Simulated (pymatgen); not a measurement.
# GaC₃NH₁₂ seen with X-rays and with neutrons

GaC₃NH₁₂ in the trigonal space group R3m, with a = 9.297 Å and c = 6.665 Å. The two patterns below are simulations from the same structure, for Cu Kα radiation (1.5418 Å) and neutrons of 2.0775 Å (without magnetic scattering). The axis Q = 4π sin θ/λ doesn’t depend on the wavelength, so lines of the same planes stand at the same place.

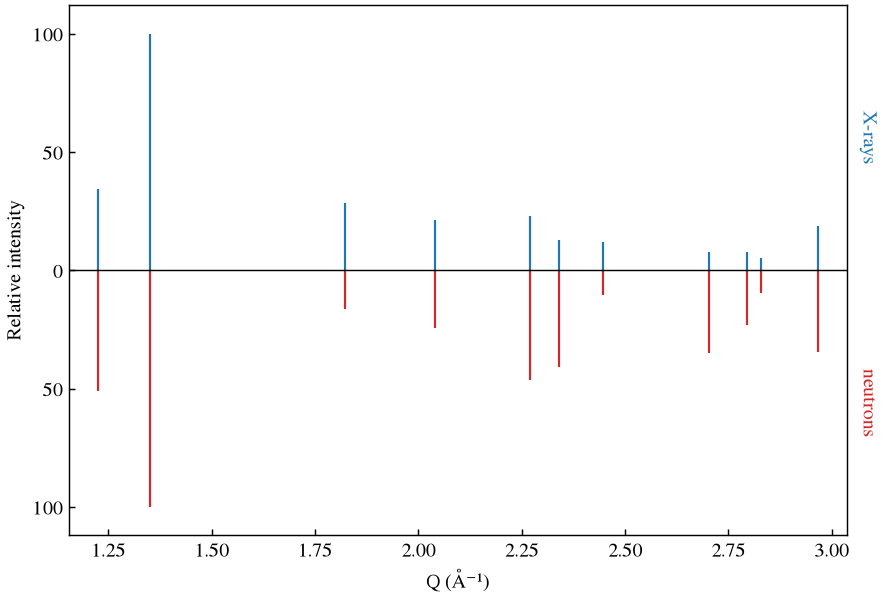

(110), at d = 4.649 Å, is the strongest line with both in the range shown. (300) goes from 13 % with X-rays to 41 % with neutrons. X-rays scatter from electrons, so Ga with 31 of them outweighs H with 1, and the atoms' scattering falls off towards high Q. Neutrons scatter from nuclei, without such a fall-off, and with scattering lengths that have nothing to do with the number of electrons: 7.3 fm for Ga, 9.4 fm for N, 6.6 fm for C and −3.7 fm for H. The negative sign of H means a phase opposite to that of the other nuclei. The X-ray pattern was computed with B factors of 0.8 to 1.3 Å², the neutron pattern with B factors of 1.3 to 2.5 Å². Both patterns are scaled to their strongest line in the range shown; lines under about 0.5 % are missing.

Measured cost of the runs behind these results (pymatgen, GaH12C3N), all on 1 thread of Arm Neoverse V1, shared host:

| run | wall time |
| --- | --- |
| X-ray powder pattern | 1.4 s |
| neutron powder pattern | 1.4 s |
